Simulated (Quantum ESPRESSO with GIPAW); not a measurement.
# ³¹P powder pattern of P₂O₅ at rest

P₂O₅, orthorhombic, space group Fdd2 (No. 43). Shieldings were computed by the GIPAW method with PBEsol in Quantum ESPRESSO, after the atoms had been relaxed in the given cell. The plot shows what the P site would give in a powder that doesn't spin, from the shielding tensor alone; couplings to other nuclei are left out, and 5.1 ppm of broadening is added. No reference line is used, so all values count from the isotropic shift.

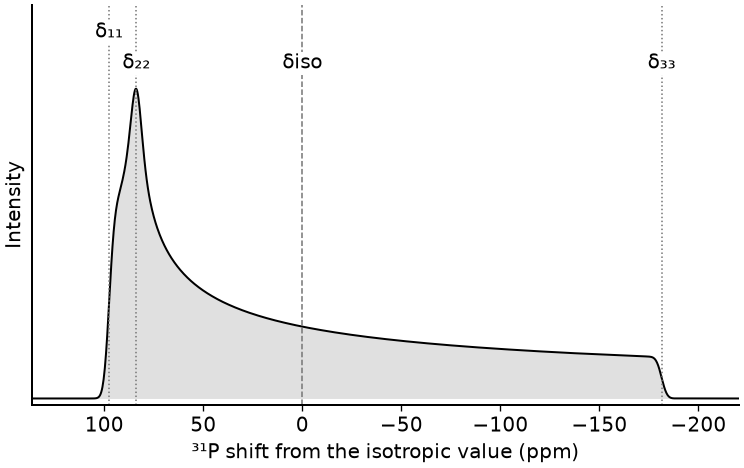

Each P atom has four O at 1.46 to 1.60 Å, three of them bridging. The pattern begins at δ₁₁ = 97.6 ppm, peaks at δ₂₂ = 83.8 ppm and ends at δ₃₃ = −181.4 ppm: the shifts with the field along each of the tensor's own axes. The span is 279.0 ppm and the skew 0.90. Fast spinning at the magic angle would gather all this into one line at zero, the mean of the three. NMR of P₂O₅ has been measured on another structure (R3c).

Measured cost of this study's runs, whether or not they are used above (PBEsol, P2O5, 14 atoms, k-mesh 5×5×5, cutoff 55 Ry), all on 4 MPI ranks of Arm Neoverse V2, shared host:

| program | run | wall time |
| --- | --- | --- |
| Quantum ESPRESSO's pw.x | SCF | 10 min |
| Quantum ESPRESSO's gipaw.x | NMR shieldings | 45 min |

Each time is that of one step. Some steps read the files of earlier runs, which need not all be listed here.

[This study's Quantum ESPRESSO runs used a patched development version (8.0dev).]
